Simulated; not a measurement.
# RbBr: Seebeck coefficient against doping

RbBr in the cubic space group Fm3̄m; a = 6.854 Å. The bands were computed in the unnamed code with PBE and spin–orbit coupling on 14 × 14 × 14 k-points. The curves assume rigid bands and one relaxation time τ for all carriers. The cell is the measured one.

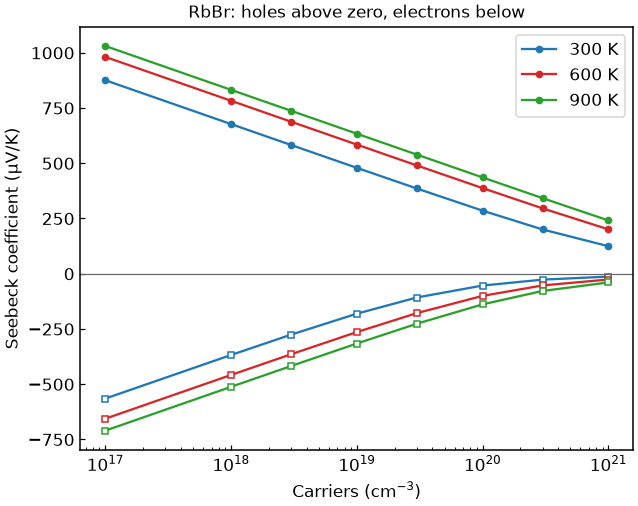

With 10²⁰ carriers per cm³ at 300 K, holes give 286 µV/K and electrons −54 µV/K. The density-of-states masses at 300 K, all valleys counted, are 4.1 m_e for holes and 0.38 m_e for electrons; the heavier side has the larger |S|. Between 10¹⁸ and 10¹⁹ cm⁻³ |S| of holes falls by 198 µV/K, close to (k_B/e) ln 10 = 198 µV/K, the step per tenfold doping when carriers are few enough for Boltzmann statistics. At every doping shown |S| is larger at 900 K than at 300 K. A crystal with so wide a gap can hardly be doped like this; the curves show what its bands alone would give.

Wall times in the study that this comes from, which may hold more runs than are used here (unnamed code, PBE, spin-orbit, RbBr, 2 atoms, k-mesh 6×6×6, cutoff 420 eV), all on 2 threads of Arm Neoverse V2, shared host:

| run | dense mesh | wall time |
| --- | --- | --- |
| SCF | – | 2.9 s |
| SCF, dense-mesh levels and bands, from a saved state | 14×14×14 | 30 s |
| SCF and states at listed k-points, from a saved state | – | 34 s |
